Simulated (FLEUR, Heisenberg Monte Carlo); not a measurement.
# MnS2 monolayer: anisotropy and exchange couplings by force theorems, part 2 of 2

Aim: the anisotropy and exchange couplings of MnS2 monolayer from single passes in the potential of one collinear state.

FLEUR MaX-R8.1; LDA (VWN); all-electron FLAPW film, Dirac cores, scalar-relativistic bands.

So far. Step 2 (Self-consistent state): After 26 cycles the largest moment stands at 2.88 μB.

## Step 4: Cone spirals

Level of this step: LDA (VWN); all-electron FLAPW film, Dirac cores, scalar-relativistic bands, cone spirals by the force theorem (FLEUR).

A narrow cone is a small rotation, for which the force theorem holds; spirals of any q fit in this cell.

All spins tilt by 10° and precess with wavevector q. The points are the irreducible ones of a 4×4×1 mesh. The k list spirals (kpts.xml, not shown) is a Γ-centred 8×8×1 mesh.

inp.xml reads:

```
<?xml version="1.0" encoding="UTF-8" standalone="no"?>
<fleurInput fleurInputVersion="0.39">
   <comment>
      MnS2
   </comment>
   <calculationSetup>
      <cutoffs Kmax="4.4" Gmax="13.2" GmaxXC="13.2" numbands="0"/>
      <scfLoop itmax="1" minDistance="0.00002" maxIterBroyd="15" imix="Anderson" alpha="0.03" precondParam="0.0" spinf="2.0" sdNocoIR="T"/>
      <coreElectrons ctail="F" frcor="F" kcrel="0" coretail_lmax="0"/>
      <xcFunctional name="vwn" relativisticCorrections="F"/>
      <magnetism jspins="2" l_noco="T" l_ss="T">
         <qss>0.0 0.0 0.0</qss>
         <mtNocoParams l_mperp="F" l_mtNocoPot="F" l_relaxSQA="F" mag_mixing_scheme="0" mix_RelaxWeightOffD="1.0" l_constrained="F" mix_constr="1.0"/>
         <sourceFreeMag l_sourceFree="F" l_scaleMag="F" mag_scale="1.0"/>
      </magnetism>
      <soc l_soc="F" theta="0.0" phi="0.0" spav="F"/>
      <expertModes spex="0" secvar="F"/>
      <geometryOptimization l_f="F" forcealpha="1.0" forcemix="BFGS" epsdisp="0.00001" epsforce="0.00001"/>
      <ldaU l_linMix="F" mixParam="0.05" spinf="1.0"/>
   </calculationSetup>
   <cell>
      <bzIntegration valenceElectrons="27.0" mode="hist" fermiSmearingEnergy="0.00183747">
         <kPointListSelection listName="spirals"/>
         <xi:include xmlns:xi="http://www.w3.org/2001/XInclude" href="kpts.xml"> </xi:include>
      </bzIntegration>
      <xi:include xmlns:xi="http://www.w3.org/2001/XInclude" href="sym.xml"> </xi:include>
      <filmLattice scale="1.0" dVac="9.06" dTilda="11.56">
         <bravaisMatrixFilm>
            <row-1>    6.3535575462837635     0.0000000606413113</row-1>
            <row-2>   -3.1767788256573706     5.5023422091659580</row-2>
         </bravaisMatrixFilm>
         <vacuumEnergyParameters vacuum="1" spinUp="-.25" spinDown="-.25"/>
         <vacuumEnergyParameters vacuum="2" spinUp="-.25" spinDown="-.25"/>
      </filmLattice>
   </cell>
   <atomSpecies>
      <species name="Manganese 4.500" element="Mn" atomicNumber="25">
         <mtSphere radius="2.54" gridPoints="839" logIncrement="0.015"/>
         <atomicCutoffs lmax="10" lnonsphr="8"/>
         <electronConfig flipSpins="F">
            <coreConfig>(1s1/2) (2s1/2) (2p1/2) (2p3/2)</coreConfig>
            <valenceConfig>(3s1/2) (3p1/2) (3p3/2) (4s1/2) (3d3/2) (3d5/2)</valenceConfig>
            <stateOccupation state="(3d3/2)" spinUp="1.75" spinDown="0.25"/>
            <stateOccupation state="(3d5/2)" spinUp="3.0" spinDown="0.0"/>
         </electronConfig>
         <energyParameters s="4" p="4" d="3" f="4"/>
         <lo type="SCLO" l="0" n="3" eDeriv="0"/>
         <lo type="SCLO" l="1" n="3" eDeriv="0"/>
      </species>
      <species name="Sulfur (S)" element="S" atomicNumber="16">
         <mtSphere radius="1.66" gridPoints="549" logIncrement="0.021"/>
         <atomicCutoffs lmax="6" lnonsphr="4"/>
         <electronConfig flipSpins="F">
            <coreConfig>(1s1/2) (2s1/2) (2p1/2) (2p3/2)</coreConfig>
            <valenceConfig>(3s1/2) (3p1/2) (3p3/2)</valenceConfig>
            <stateOccupation state="(3p1/2)" spinUp="0.666667" spinDown="0.666667"/>
            <stateOccupation state="(3p3/2)" spinUp="1.333333" spinDown="1.333333"/>
         </electronConfig>
         <energyParameters s="3" p="3" d="3" f="4"/>
      </species>
   </atomSpecies>
   <atomGroups>
      <atomGroup species="Manganese 4.500">
         <filmPos label="                   1">.0000000000 .0000000000 .0000000000</filmPos>
         <force calculate="T" relaxXYZ="TTT"/>
         <nocoParams  alpha="0.0" beta="0.1745329"/>
      </atomGroup>
      <atomGroup species="Sulfur (S)">
         <filmPos label="                   2">1.000/3.000 -1.000/3.000 2.4699785654</filmPos>
         <force calculate="T" relaxXYZ="TTT"/>
         <nocoParams  alpha="0.0" beta="0.1745329"/>
      </atomGroup>
      <atomGroup species="Sulfur (S)">
         <filmPos label="                   3">-1.000/3.000 1.000/3.000 -2.4699785654</filmPos>
         <force calculate="T" relaxXYZ="TTT"/>
         <nocoParams  alpha="0.0" beta="0.1745329"/>
      </atomGroup>
   </atomGroups>
   <output dos="F" band="F" slice="F">
      <bandDOS minEnergy="-.5*Htr" maxEnergy="0.5*Htr" sigma="0.015" storeEVData="T"/>
      <plotting iplot="0" polar="F">
         <plot TwoD="T" vec1="  1.0  0.0  0.0" vec2="  0.0  1.0  0.0" vec3="  0.0  0.0  1.0" zero="  0.0  0.0 -0.5" file="plot"/>
      </plotting>
      <moessbauerParams electricFieldGradient="F" isomerShift="F" coreHyperfine="F" valenceHyperfine="F"/>
   </output>
   <forceTheorem>
      <spinSpiralDispersion>
         <q>0.00000000 0.00000000 0.00000000</q>
         <q>0.00000000 0.25000000 0.00000000</q>
         <q>0.00000000 0.50000000 0.00000000</q>
         <q>0.25000000 0.25000000 0.00000000</q>
      </spinSpiralDispersion>
   </forceTheorem>
</fleurInput>
```

The run is started by

```
$ OMP_NUM_THREADS=1 mpirun -n 4 fleur_MPI -warn_only > fleur.log
```

Output:

```text
[banner, memory and clock lines left out]
Welcome to FLEUR        (www.flapw.de)
      MaX-Release 8.1          (www.max-centre.eu)
 qss = 0 ; not a spin-spiral!

 ========== k-point set info ==========
 Selected k-point list: spirals
 k-point list type: mesh
 0 x 0 x 0
 Number of k points: 64

 [... set-up left out ...]
 ********************************************************************
 Run finished successfully
 Stop message:
   Forcetheorem:SpinSpiralDispersion
 ********************************************************************

--- out.xml (force theorem) ---
<Forcetheorem_SSDISP qvectors="4" units="Htr">
            <Entry q="1" ev-sum="-25.8901146"/>
            <Entry q="2" ev-sum="-25.8901334"/>
            <Entry q="3" ev-sum="-25.8900726"/>
            <Entry q="4" ev-sum="-25.8901060"/>
         </Forcetheorem_SSDISP>
```

Wall time 1.9 min (4 MPI ranks of Intel Xeon Platinum 8488C (Sapphire Rapids), shared host); peak memory 1.2 GiB; 7.5 min of CPU time.

Spiral energies, by row:

```
  q1    q2  q3  band energy less that at q = 0 (meV a cell)
   0     0   0                                            0
   0  0.25   0                                      -0.5116
   0   0.5   0                                        1.143
0.25  0.25   0                                        0.234
```

## Step 5: J_ij by Fourier transform

Energy differences over sin² of the cone give J(q); symmetry fills the mesh, and a Fourier sum gives the pairs.

Table of the J, nearest shells first. Convention: E = -sum over ordered pairs of J e_i.e_j, unit vectors; induced moments turn with the spiral.

```
from  to  distance (Å)  count  J (meV)
 Mn1  Mn          3.36      6     5.46
 Mn1  Mn          5.82      6   -0.722
```

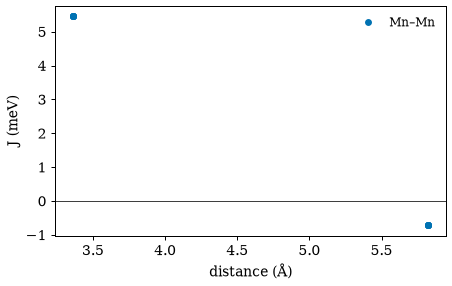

The J against distance.

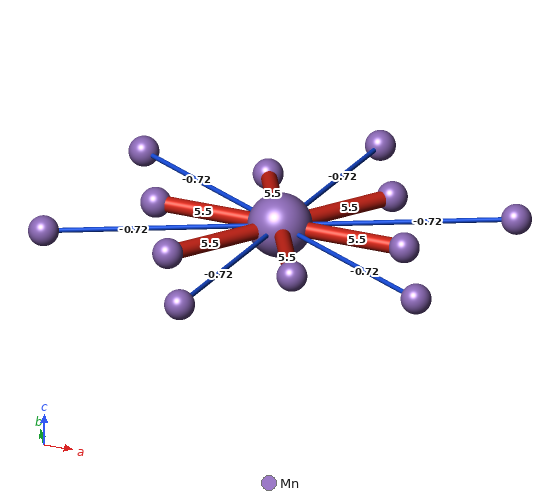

Couplings from atom Mn1 (the large sphere): red positive, blue negative, thicker for larger size.

Pairs that symmetry makes alike are averaged. Farther pairs are folded with their periodic images: they enter the temperatures but not the table.

Derived from these couplings:

```
distance up to which pairs are told from their periodic images                      : 6.724 Å
largest imaginary part left by the Fourier sum                                      : 1.85e-15 meV
wavevector of the mean-field order                                                  : 0, 0.25, 0 reciprocal lattice
energy of the cheapest spiral on the q mesh, over sin² of its cone, a magnetic atom : -16.97 meV
its wavevector                                                                      : 0, 0.25, 0 reciprocal lattice
ordering temperature, mean field                                                    : 159.5 K
```

## Step 6: Monte Carlo

Classical unit spins on 24×24×1 cells (576 spins), 18 couplings a spin. Heat-bath moves, cooled from random spins, 300 sweeps to settle and 800 measured at each temperature, averaged over 4 runs.

Run time: 9.7 s. Hardware: 4 threads.

```
T (K)  net moment  heat capacity (k_B a spin)
 23.9        0.01                        1.02
 31.9        0.01                        1.02
 39.9        0.02                        1.18
 47.9        0.02                        1.40
 55.8        0.02                        3.80
 63.8        0.02                        1.11
 71.8        0.02                        1.00
 79.8        0.03                        0.85
 87.7        0.03                        0.88
 95.7        0.03                        0.73
  104        0.03                        0.74
  112        0.03                        0.70
  120        0.03                        0.67
  128        0.03                        0.63
  136        0.03                        0.65
  144        0.03                        0.58
  152        0.03                        0.54
  160        0.03                        0.52
  168        0.03                        0.52
```

The cooled spins do not end in the run's own pattern, so only the heat capacity marks where order grows.

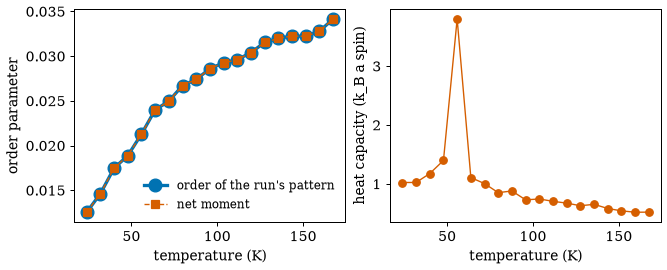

Order parameter and heat capacity against temperature.

## Step 7: Outcome

```yaml
reference_state_unstable_against_spirals: ferromagnetic
largest_sphere_moment: 2.88 μB
easy_direction_of_those_tried: not resolved
energy_along_x_less_z_force_theorem: -0.0233 meV a primitive cell
j_nearest_shell: 5.46 meV
ordering_temperature_mean_field: 160 K
heat_capacity_peak_in_monte_carlo_interpolated: 55.3 K
```

**Reading.** The lowest directions differ by less than these runs resolve; shape anisotropy is not included. It belongs to the typed state, which is not the lowest. At the wavevector of the mean-field order the listed pairs alone give a mean-field temperature of 96 K, so folded far pairs weigh much and the q mesh is too coarse for these temperatures. A rotation at q = (0, 0.25, 0) lowers the energy, so by its own couplings the state is not the lowest. The couplings rotate rigid moments in a frozen potential; induced moments turn with the spiral and are folded in. Far couplings hang on the mesh, in metals near ones too. Monte Carlo puts the peak at 0.35 of the mean-field temperature; besides fluctuations, rival orders and the fit of the order to the finite box enter that ratio. On cooling the model does not settle into the pattern of the DFT state; its strongest order lies at q = (0.25, -0.125, 0). Isotropic couplings in two dimensions do not order above 0 K (Mermin–Wagner): the mean-field value is only a scale of the couplings, and the Monte Carlo peak marks a crossover of the finite box. The state was typed, and no other order was converged beside it, so it need not be the ground state.

[Logs and program files are shortened in this print: banners, set-up blocks, solver, clock and traceback lines can be left out without a mark of their own.]

[Logs are printed without paths, hosts, clocks, repeated set-up lines and the standing remarks that a program may print on its own settings, such as how far it seeks lower states.]

[Hosts, paths, dates, database ids (printed as entryN), source tags and the programs' standing remarks are cut or masked in the printed files.]

[Where a cell is said to come from a database of computed structures, the database is the Materials Project.]
